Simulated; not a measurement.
# FeCo₃: single-point calculation

FeCo₃ (4 atoms in the cell), computed with DFT PBEsol, scalar-relativistic, plane waves, PAW, spin-polarised.

The structure derives from a Materials Project entry. It belongs to a series of runs on one base structure; here: mixing beta: 1.0. Figures and captions count atoms from 1; the log counts them from 0 in places.

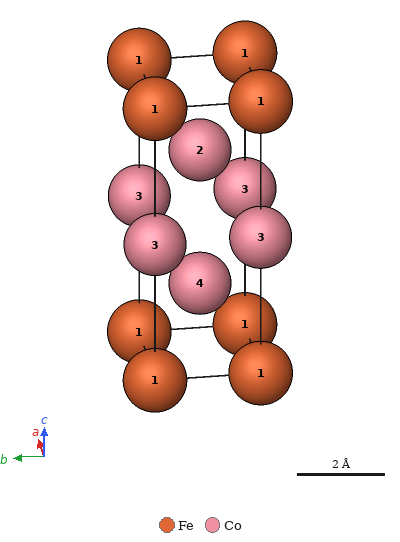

Fig. 1: The input geometry (spheres-only view of the cell of the calculation, seen at an oblique angle; atoms are numbered from 1 in the order of the input). An atom can appear more than once, as a periodic image.

Input:
```yaml
crystal:
  lattice:
    - [2.46601, 0.0, 0.0]
    - [0.0, 2.46601, 0.0]
    - [0.0, 0.0, 7.063459]
  atoms:
    - { symbol: Fe, position: [0.0, 0.0, 0.0], spin: 2.67 }
    - { symbol: Co, position: [0.5, 0.5, 0.745404], spin: 1.82 }
    - { symbol: Co, position: [0.0, 0.0, 0.5], spin: 1.9 }
    - { symbol: Co, position: [0.5, 0.5, 0.254596], spin: 1.82 }
basis:
  ecutwfc: 420
kpoints:
  mp_grid: { grid: [16, 16, 6] }
hamiltonian:
  xc: pbesol
scf:
  occupations: { method: gaussian, width: 0.1 }
  mixing: { beta: 1.0 }
  max_iter: 120
  lower_state_search: "off"
  initial_density: { chi_scale: 0, normalization: atom }
output:
  forces: true
  stress: true
  eigenvalues: true
  populations: true
magnetization:
  spin_polarized: true
```

Run as:
```bash
dft run input.yaml --threads 1 --pin off --max-ram 2560MiB --backend cpu --events-out ev --progress --plain --runs-dir out
```

What the program printed:
```
Engine: dft, x86_64-unknown-linux-gnu
Pseudopotentials: kind: paw
Pseudopotential: Fe, paw, valence charge 16, recommended cutoff 420 eV (normal), Fe.paw
Pseudopotential: Co, paw, valence charge 17, recommended cutoff 420 eV (normal), Co.paw
Functional definition: PBEsol
  exchange = pbesol_x
  correlation = pbesol_c
Crystal: 4 atoms, lattice volume = 42.954 Å³
Basis set: ecut = 420 eV, 807 PW (Γ), exchange–correlation on 36×36×96 points (8 copies of the dense FFT grid, shifted against one another)
Bands: 46, of which v1, the nominal top of the filled ones, is band 34 counted from 1 (33 counted from 0)
Symmetry: 16 space group operations
Space group: P4/mmm (ITA 123), of the structure as read, at distance tolerance 3.5e-5 Å
Magnetic group: BNS 123.339 (UNI 999), of the structure as read, at distance tolerance 3.5e-5 Å
k-points: 180 of 1536
Non-local potential: Fe, projectors of the file, l = 0: 3, l = 1: 2, l = 2: 3, l = 3: 1
Non-local potential: Co, projectors of the file, l = 0: 3, l = 1: 2, l = 2: 3, l = 3: 1
PAW form: soft (Blöchl's): semilocal exchange-correlation on the pseudo side does not see the compensation charge
PAW frozen core: Fe, regenerated for the run's functional, and the local potential with it (the file was generated under x = pbe(κ = 0.804, μ = 0.2195149727645171), c = pbe(β = 0.06672455060314922))
PAW frozen core: Co, regenerated for the run's functional, and the local potential with it (the file was generated under x = pbe(κ = 0.804, μ = 0.2195149727645171), c = pbe(β = 0.06672455060314922))
PAW one-centre angular grid: Fe, 590 points (default); XC on 64 Gauss nodes
PAW one-centre angular grid: Co, 590 points (default); XC on 64 Gauss nodes
Initial density: superposition of atomic densities (neutral atoms: chi_scale 0, normalization atom)
Starting moments: Σ|m| = 8.21 μB on 4 of 4 sites
Initial wavefunctions: pseudopotential atomic-orbital guess
Functional: x = pbesol(κ = 0.804, μ = 0.12345679012345678), c = pbesol(β = 0.046)
iter 1 solved again at ethr=2.49e-3 eV; its pass at ethr=3.10e-3 eV (dr2=1.67e0 eV) is discarded
SCF iter   1: F=—  HF=-19727.600186 eV  |F-HF|=—  |Δ(HF+E_count)|=         —  Δρ=5.47e-2 (↑3.75e-2 ↓5.47e-2)  dr2=1.67e0  dr2_m=2.36e-1  M=7.189 μB ∫|m|=7.297 μB  β_m=1.00  ethr=2.49e-3  ⟨swp⟩=1.6  Hψ=73373  notcnv=0
preconditioner: auto → Kerker (q_TF=auto, 2.938 Å⁻¹)  [metal: Δε(μ)=0.003 eV  Ē_g=9.301 eV  σ=0.100 eV  W_gap=0.02  n_scr=18 (ndim 8)  ℏωp=33.5 eV  f_vac=0.000  D(μ)=4.48/eV (n_scr^D=56)]
spin=Collinear: Kerker preconditioning applied to the charge; magnetization (m = ρ↑ − ρ↓) channel mixes plain (no charge-response kernel on spin).
SCF iter   2: F=—  HF=-19728.661695 eV  |F-HF|=—  |Δ(HF+E_count)|=    1.06e0  Δρ=1.56e-1 (↑6.90e-2 ↓1.56e-1)  dr2=1.54e1  dr2_m=1.42e0  M=7.165 μB ∫|m|=7.525 μB  β_m=1.00  ethr=2.49e-3  ⟨swp⟩=3.1  Hψ=36825  notcnv=0  defer=5
SCF iter   3: F=—  HF=-19728.716738 eV  |F-HF|=—  |Δ(HF+E_count)|=   5.50e-2  Δρ=2.42e-1 (↑4.76e-2 ↓2.42e-1)  dr2=2.76e1  dr2_m=4.15e0  M=6.332 μB ∫|m|=6.785 μB  β_m=1.00  ethr=2.49e-3  ⟨swp⟩=3.0  Hψ=36107  notcnv=0  defer=1652
SCF iter   4: F=—  HF=-19727.682495 eV  |F-HF|=—  |Δ(HF+E_count)|=    1.03e0  Δρ=4.41e-2 (↑4.41e-2 ↓3.37e-2)  dr2=1.87e0  dr2_m=1.75e-1  M=6.715 μB ∫|m|=7.108 μB  β_m=1.00  ethr=2.49e-3  ⟨swp⟩=2.8  Hψ=26064  notcnv=0  defer=1659
SCF iter   5: F=—  HF=-19727.686260 eV  |F-HF|=—  |Δ(HF+E_count)|=   3.76e-3  Δρ=3.66e-2 (↑3.66e-2 ↓3.37e-2)  dr2=1.59e0  dr2_m=1.66e-1  M=7.093 μB ∫|m|=7.494 μB  β_m=1.00  ethr=2.49e-3  ⟨swp⟩=2.0  Hψ=21713  notcnv=0  defer=1668
SCF iter   6: F=—  HF=-19727.680209 eV  |F-HF|=—  |Δ(HF+E_count)|=   6.05e-3  Δρ=2.57e-2 (↑2.57e-2 ↓2.11e-2)  dr2=8.80e-2  dr2_m=1.87e-1  M=7.209 μB ∫|m|=7.645 μB  β_m=1.00  ethr=2.38e-3  ⟨swp⟩=2.0  Hψ=17825  notcnv=0  defer=1668
SCF iter   7: F=—  HF=-19727.756390 eV  |F-HF|=—  |Δ(HF+E_count)|=   7.62e-2  Δρ=6.08e-2 (↑9.45e-3 ↓6.08e-2)  dr2=1.73e0  dr2_m=3.14e-1  M=7.296 μB ∫|m|=7.737 μB  β_m=1.00  ethr=1.31e-4  ⟨swp⟩=2.1  Hψ=25780  notcnv=0  defer=1663
SCF iter   8: F=—  HF=-19727.743202 eV  |F-HF|=—  |Δ(HF+E_count)|=   1.32e-2  Δρ=3.82e-2 (↑2.27e-2 ↓3.82e-2)  dr2=1.50e0  dr2_m=3.18e-2  M=7.302 μB ∫|m|=7.757 μB  β_m=1.00  ethr=1.31e-4  ⟨swp⟩=2.0  Hψ=22410  notcnv=0  defer=1660
SCF iter   9: F=—  HF=-19727.731606 eV  |F-HF|=—  |Δ(HF+E_count)|=   1.16e-2  Δρ=3.18e-2 (↑2.84e-2 ↓3.18e-2)  dr2=1.51e0  dr2_m=3.77e-3  M=7.304 μB ∫|m|=7.763 μB  β_m=1.00  ethr=1.31e-4  ⟨swp⟩=1.0  Hψ=15956  notcnv=0  defer=1653
Mixer restart at iter 9: flushing history
spin-set hold released at iteration 9 (site moments contracting): the magnetisation degrees of freedom join the quasi-Newton model from the next iteration; the mixer history was flushed
SCF iter  10: F=—  HF=-19731.326988 eV  |F-HF|=—  |Δ(HF+E_count)|=    3.60e0  Δρ=3.40e-1 (↑1.91e-1 ↓3.40e-1)  dr2=9.60e1  dr2_m=5.33e0  M=5.604 μB ∫|m|=6.111 μB  β_m=0.25  ethr=1.31e-4  ⟨swp⟩=3.5  Hψ=38774  notcnv=0  defer=1653  recentre
SCF iter  11: F=—  HF=-19727.690104 eV  |F-HF|=—  |Δ(HF+E_count)|=    3.64e0  Δρ=2.11e-2 (↑2.11e-2 ↓9.33e-3)  dr2=4.43e-1  dr2_m=1.69e-2  M=7.262 μB ∫|m|=7.716 μB  β_m=0.19  ethr=1.31e-4  ⟨swp⟩=3.2  Hψ=40206  notcnv=1  defer=1655
SCF iter  12: F=—  HF=-19727.682578 eV  |F-HF|=—  |Δ(HF+E_count)|=   7.53e-3  Δρ=1.54e-2 (↑1.54e-2 ↓1.34e-2)  dr2=1.24e-1  dr2_m=5.93e-2  M=7.290 μB ∫|m|=7.747 μB  β_m=0.24  ethr=1.31e-4  ⟨swp⟩=2.0  Hψ=20601  notcnv=0  defer=1650
SCF iter  13: F=—  HF=-19727.681861 eV  |F-HF|=—  |Δ(HF+E_count)|=   7.17e-4  Δρ=1.65e-2 (↑1.00e-2 ↓1.65e-2)  dr2=1.48e-2  dr2_m=6.83e-2  M=7.257 μB ∫|m|=7.714 μB  β_m=0.18  ethr=1.31e-4  ⟨swp⟩=2.0  Hψ=17130  notcnv=0  defer=1650
SCF iter  14: F=—  HF=-19727.687660 eV  |F-HF|=—  |Δ(HF+E_count)|=   5.80e-3  Δρ=1.36e-2 (↑7.05e-3 ↓1.36e-2)  dr2=2.48e-2  dr2_m=3.93e-2  M=7.284 μB ∫|m|=7.747 μB  β_m=0.41  ethr=2.21e-5  ⟨swp⟩=1.7  Hψ=17636  notcnv=0  defer=1650
SCF iter  15: F=—  HF=-19727.690980 eV  |F-HF|=—  |Δ(HF+E_count)|=   3.32e-3  Δρ=7.59e-3 (↑7.59e-3 ↓3.96e-3)  dr2=6.51e-2  dr2_m=6.84e-3  M=7.321 μB ∫|m|=7.797 μB  β_m=0.45  ethr=2.21e-5  ⟨swp⟩=2.1  Hψ=26512  notcnv=0  defer=1650
SCF iter  16: F=—  HF=-19727.690511 eV  |F-HF|=—  |Δ(HF+E_count)|=   4.69e-4  Δρ=5.95e-3 (↑5.95e-3 ↓2.88e-3)  dr2=2.49e-2  dr2_m=5.85e-3  M=7.304 μB ∫|m|=7.777 μB  β_m=0.43  ethr=2.21e-5  ⟨swp⟩=1.0  Hψ=15884  notcnv=0  defer=1652
SCF iter  17: F=—  HF=-19727.691756 eV  |F-HF|=—  |Δ(HF+E_count)|=   1.24e-3  Δρ=1.71e-3 (↑1.13e-3 ↓1.71e-3)  dr2=6.87e-4  dr2_m=6.93e-4  M=7.277 μB ∫|m|=7.740 μB  β_m=0.71  ethr=2.21e-5  ⟨swp⟩=1.0  Hψ=14981  notcnv=0  defer=1652
SCF iter  18: F=—  HF=-19727.691971 eV  |F-HF|=—  |Δ(HF+E_count)|=   2.15e-4  Δρ=1.78e-3 (↑5.69e-4 ↓1.78e-3)  dr2=3.56e-3  dr2_m=1.52e-4  M=7.270 μB ∫|m|=7.730 μB  β_m=0.71  ethr=1.03e-6  ⟨swp⟩=1.6  Hψ=16831  notcnv=0  defer=1652
SCF iter  19: F=—  HF=-19727.691864 eV  |F-HF|=—  |Δ(HF+E_count)|=   1.07e-4  Δρ=4.95e-4 (↑1.70e-4 ↓4.95e-4)  dr2=1.65e-4  dr2_m=1.20e-5  M=7.275 μB ∫|m|=7.734 μB  β_m=0.65  ethr=1.03e-6  ⟨swp⟩=1.2  Hψ=15576  notcnv=0  defer=1652
SCF iter  20: F=—  HF=-19727.691874 eV  |F-HF|=—  |Δ(HF+E_count)|=   1.01e-5  Δρ=4.92e-4 (↑1.18e-4 ↓4.92e-4)  dr2=1.54e-4  dr2_m=1.41e-5  M=7.274 μB ∫|m|=7.734 μB  β_m=0.58  ethr=2.47e-7  ⟨swp⟩=1.0  Hψ=15082  notcnv=0  defer=1652
SCF iter  21: F=—  HF=-19727.691876 eV  |F-HF|=—  |Δ(HF+E_count)|=   2.28e-6  Δρ=2.35e-4 (↑6.50e-5 ↓2.35e-4)  dr2=3.77e-5  dr2_m=3.08e-6  M=7.274 μB ∫|m|=7.734 μB  β_m=0.79  ethr=2.29e-7  ⟨swp⟩=1.0  Hψ=14919  notcnv=0  defer=1652
SCF iter  22: F=—  HF=-19727.691864 eV  |F-HF|=—  |Δ(HF+E_count)|=   1.19e-5  Δρ=3.49e-5 (↑1.27e-5 ↓3.49e-5)  dr2=1.61e-6  dr2_m=5.68e-8  M=7.274 μB ∫|m|=7.734 μB  β_m=0.70  ethr=5.62e-8  ⟨swp⟩=1.0  Hψ=15399  notcnv=0  defer=1652
SCF iter  23: F=—  HF=-19727.691864 eV  |F-HF|=—  |Δ(HF+E_count)|=   2.38e-8  Δρ=2.61e-5 (↑8.48e-6 ↓2.61e-5)  dr2=6.05e-7  dr2_m=3.63e-8  M=7.274 μB ∫|m|=7.734 μB  β_m=0.57  ethr=2.40e-9  ⟨swp⟩=1.0  Hψ=14934  notcnv=0  defer=1652
iter 24 met the thresholds in force, and the SCF goes on: an eigenvalue changes by 1.19 meV, over its tolerance of 0.50 meV (output.eigenvalues, Limitations)
SCF iter  24: F=-19727.691864 eV  HF=-19727.691864 eV  |F-HF|=3.15e-8  |Δ(HF+E_count)|=   2.09e-8  Δρ=4.27e-6 (↑2.66e-6 ↓4.27e-6)  dr2=3.36e-8  dr2_m=3.70e-10  M=7.274 μB ∫|m|=7.734 μB  β_m=0.55  ethr=1.49e-10  ⟨swp⟩=7.4  Hψ=63935  notcnv=0
SCF iter  25: F=-19727.691864 eV  HF=-19727.691864 eV  |F-HF|=3.32e-9  |Δ(HF+E_count)|=   1.08e-9  Δρ=2.15e-6 (↑8.72e-7 ↓2.15e-6)  dr2=3.75e-9  dr2_m=2.05e-10  M=7.275 μB ∫|m|=7.734 μB  ethr=5.01e-11  ⟨swp⟩=1.8  Hψ=35521  notcnv=0
SCF 1 converged in 25 iterations: F = -19727.691864 eV  dr2 = 3.75e-9
  greatest PAW one-centre occupation: 1.002 electrons in one spin orbital (limit 2), on the Fe atom at site 0 (counted from 0), in its partial waves of l = 1
```

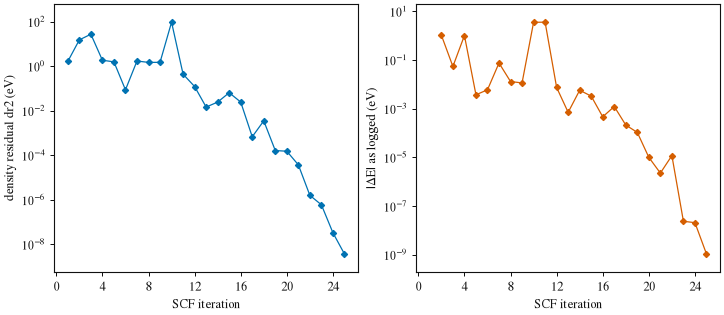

Fig. 2: Convergence of the self-consistent field: density residual dr2 and size of the energy change against the SCF iteration. The residual falls unevenly and jumps up by a factor of two or more 5 times on the way down.

```
SCF converged after 25 iterations
an eigenvalue changed by more than its tolerance at an iteration that met the thresholds in force, so the SCF went on 1 time: the last check found none over its tolerance
Magnetization: 7.2745 μB (37.1373 up, 29.8627 down)
Absolute magnetization: 7.7358 μB (∫|ρ↑−ρ↓|, with the PAW one-centre terms)
Spin contamination: 0.1023 ħ² per cell (⟨S²⟩ above its minimum at these occupations)
Per-site moments (μB) at R_I (Å): [(2.4261355943758067, 1.0172291249999998), (1.6584738142073436, 1.014220151917746), (1.7252368244283371, 1.014220151917746), (1.6584738142073432, 1.014220151917746)]
Free energy (F): -19727.691864 eV
Harris-Foulkes:  -19727.691864 eV  (|F-HF|=3.32e-9)
Internal energy: -19727.670523 eV  (E = F + TS)
E sigma→0 (E₀):  -19727.681194 eV
Entropy (-TS):   -0.021341 eV (-5.335 meV/atom)
Fermi energy:    19.044700 eV
--- Per-component energies (eV) ---
  E_band       = -916.693300
  E_kinetic    = 1714.234198
  E_local      = -10485.362392  (includes V_loc(G=0)·N_el)
  E_nonlocal   = 1587.079552
  E_hartree    = 4395.959227
  E_xc         = -591.214737
  E_vxc        = -766.092424  (∫ρ·V_xc dr)
  E_paw        = -5782.808345  (= ΣΔE_a)
  E_vpaw       = -1758.470474  (= ΣTr[D̂ρ^β])
  E_aug_tail   = 0.001071  (compensation charges beyond the density's cutoff)
  E_ewald      = -10566.303556
  E_core_change = 0.744459  (= ΣΔE_core)
  E_smearing   = -0.021341  (= −TS)
  E_closure    = 0.000000  (closes the sum)
  Σ components = -19727.691864   (vs F -19727.691864, Δ=0.00e0)
--- Forces (eV/Å), atoms counted from 1 ---
  atom   1  Fe    -0.00000000    -0.00000000     0.00000000
  atom   2  Co     0.00000000     0.00000000    -0.16217728
  atom   3  Co    -0.00000000     0.00000000     0.00000000
  atom   4  Co     0.00000000     0.00000000     0.16217728
  max |Σ_I F_I| component: 2.78e-17 eV/Å
--- Stress (GPa, compression-positive) ---
       -2.505639       0.000000       0.000000
        0.000000      -2.505639       0.000000
        0.000000       0.000000      -2.882310
  P = ⅓ Tr σ = -2.6312 GPa (-26.312 kbar)
--- Band table (eV; the first three rows and the last of 360) ---
  k-point 0 ↑: bands = ["-76.8311", "-76.6777", "-76.6720", "-68.8756", "-40.3003", "-40.1222", "-40.1222", "-40.0524", "-39.9932", "-39.9829", "-39.9829", "-39.9667", "-39.9667", "-35.0830", "-34.8827", "-34.8827", "9.8598", "12.6735", "12.6957", "13.6386", "14.3317", "15.2972", "15.3067", "16.3601", "16.4134", "16.4134", "16.8043", "16.8220", "17.4023", "17.4023", "17.4759", "17.4759", "17.4837", "17.5112", "17.9107", "18.0219", "18.4378", "18.7888", "18.7888", "21.3162", "28.6540", "34.0931", "34.0931", "38.5085", "38.5346", "38.5346"]
  k-point 1 ↑: bands = ["-76.8311", "-76.6778", "-76.6720", "-68.8756", "-40.3002", "-40.1222", "-40.1222", "-40.0528", "-39.9928", "-39.9829", "-39.9829", "-39.9666", "-39.9666", "-35.0830", "-34.8827", "-34.8827", "9.9512", "11.9688", "13.2782", "13.6577", "14.3610", "15.0492", "15.5633", "16.3221", "16.4406", "16.4406", "16.8458", "17.0489", "17.1603", "17.1603", "17.4477", "17.5195", "17.7410", "17.7410", "17.8618", "18.0717", "18.4288", "18.7359", "18.7359", "20.8715", "29.2325", "34.2380", "34.2380", "36.6273", "37.3627", "37.3627"]
  k-point 2 ↑: bands = ["-76.8311", "-76.6778", "-76.6719", "-68.8757", "-40.3001", "-40.1222", "-40.1222", "-40.0537", "-39.9921", "-39.9831", "-39.9831", "-39.9664", "-39.9664", "-35.0830", "-34.8827", "-34.8827", "10.2197", "11.2779", "13.6057", "13.7079", "14.4440", "14.8259", "15.8136", "16.2118", "16.5166", "16.5166", "16.9303", "16.9303", "16.9984", "17.3428", "17.5390", "17.6855", "17.7968", "18.0378", "18.0378", "18.1387", "18.4072", "18.5885", "18.5885", "19.8500", "30.6620", "34.5599", "34.6602", "34.6602", "36.2767", "36.2767"]
  k-point 179 ↓: bands = ["-74.6946", "-74.6236", "-74.6236", "-65.9859", "-38.3053", "-38.3053", "-38.1884", "-38.1884", "-38.1545", "-38.1317", "-38.1317", "-38.0674", "-38.0667", "-32.4140", "-32.4140", "-32.2173", "15.2033", "15.2788", "15.4297", "15.6642", "15.8633", "15.8633", "16.1759", "16.1759", "18.6769", "18.6769", "18.8996", "18.8996", "19.8571", "19.8663", "20.0411", "20.4696", "20.5211", "20.5214", "20.7803", "21.6748", "24.2931", "24.2931", "24.4033", "24.4033", "29.8670", "29.9142", "30.2807", "30.4392", "31.5236", "31.5236"]
--- Löwdin populations: 4 sites ---
  site symbol       q [e]    m [muB]
     0     Fe     15.7937     2.4864
     1     Co     16.7671     1.6534
     2     Co     16.7715     1.7137
     3     Co     16.7671     1.6534
  spilling = 0.013440 (of n_electrons = 67.000000)
```

File populations.tsv:
```
# site	symbol	l	j	q_up	q_dn
# orbitals = lowdin
# n_electrons = 67.000000
# spilling = 0.013440
0	Fe	0_3S	-	0.992832	0.993160
0	Fe	0_4S	-	0.453964	0.477328
0	Fe	1_3P	-	2.998442	2.997972
0	Fe	2_3D	-	4.694835	2.185179
1	Co	0_3S	-	0.993254	0.993444
1	Co	0_4S	-	0.455353	0.491989
1	Co	1_3P	-	2.998740	2.998427
1	Co	2_3D	-	4.762904	3.073035
2	Co	0_3S	-	0.993235	0.993552
2	Co	0_4S	-	0.465498	0.496398
2	Co	1_3P	-	2.998730	2.998549
2	Co	2_3D	-	4.785147	3.040389
3	Co	0_3S	-	0.993254	0.993444
3	Co	0_4S	-	0.455353	0.491989
3	Co	1_3P	-	2.998740	2.998427
3	Co	2_3D	-	4.762904	3.073035
```

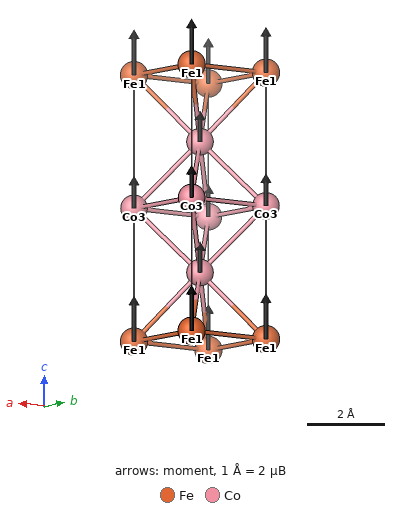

Fig. 3: Magnetic moments of the sites as black arrows (ball-and-stick view of the cell of the calculation, seen at an oblique angle; atoms are numbered from 1 in the order of the input); small moments hardly show. The run is collinear, so the axis drawn is arbitrary. Site moments: Fe1 (2.43 μB); Co3 (1.73 μB); Co2, Co4 (1.66 μB). They are counted near the atoms and needn't add up to the moment of the cell.

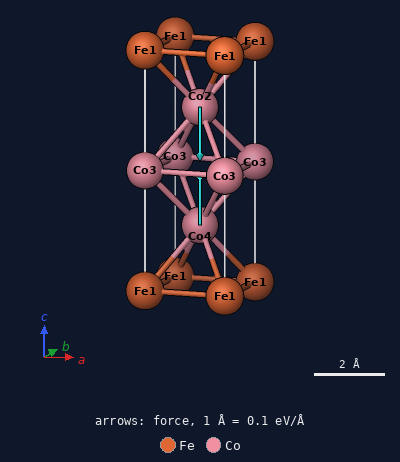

Fig. 4: Forces on the atoms as teal arrows (ball-and-stick view of the cell of the calculation, seen slightly off an axis; atoms are numbered from 1 in the order of the input). The largest act on Co2, Co4 (0.16 eV/Å). The geometry is not a stationary point of this energy.

Summary:

| quantity | value |
| --- | --- |
| outcome | converged |
| space group (tolerance 0.01 Å) | P4/mmm (123) |
| electrons treated | 67 |
| free energy | −19727.6919 eV |
| Fermi energy | 19.045 eV |
| gap on the k-point mesh | none (metallic) |
| net moment of the cell | 7.27 μB |
| integrated absolute moment | 7.74 μB |
| pressure | −2.63 GPa |
| largest force (length of the vector) | 0.162 eV/Å |
| hardware | 1 thread of Intel Xeon (Granite Rapids), 32 GiB of memory available, shared host |
| wall time | 41 s |
| peak memory | 0.77 GiB |
